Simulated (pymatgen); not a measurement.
# Which form of ZnCl₂?

ZnCl₂ is shown here in two structures: tetragonal I4̄2d with a = 5.398 Å and c = 10.330 Å, and tetragonal P4₂/nmc with a = 3.700 Å and c = 10.670 Å. Both patterns are computed, not measured: kinematic X-ray intensities for Ag Kα radiation (0.5609 Å) from 1° to 20°, with B factors of 0.5 to 0.6 Å² and neutral spherical atoms. Lines under 0.5 % of the strongest are left out.

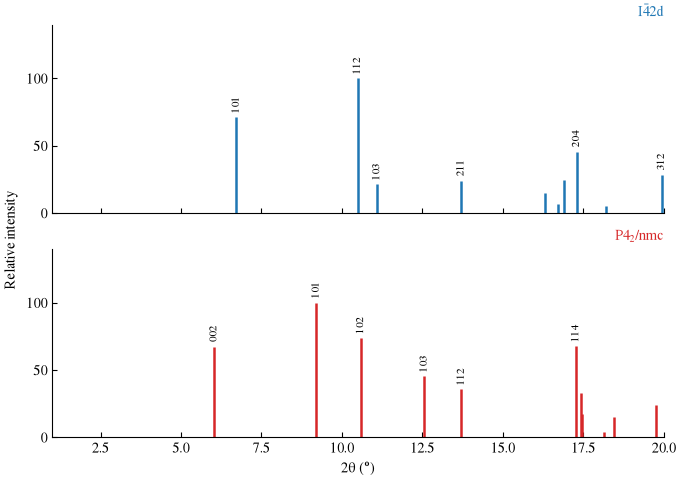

A line at 6.72° (71 %) points to I4̄2d: P4₂/nmc has none within 0.6° of it. A line at 9.20° (100 %) points to P4₂/nmc: I4̄2d has none within 0.6° of it. The I4̄2d form takes 25.1 Å³ an atom, the P4₂/nmc form 24.3 Å³. The simulation doesn't tell which of the two is stable.

Wall times of the underlying runs (pymatgen, X-ray powder pattern, ZnCl2): 2 runs, 2.3 s each, on 1 thread of Arm Neoverse N1, shared host.
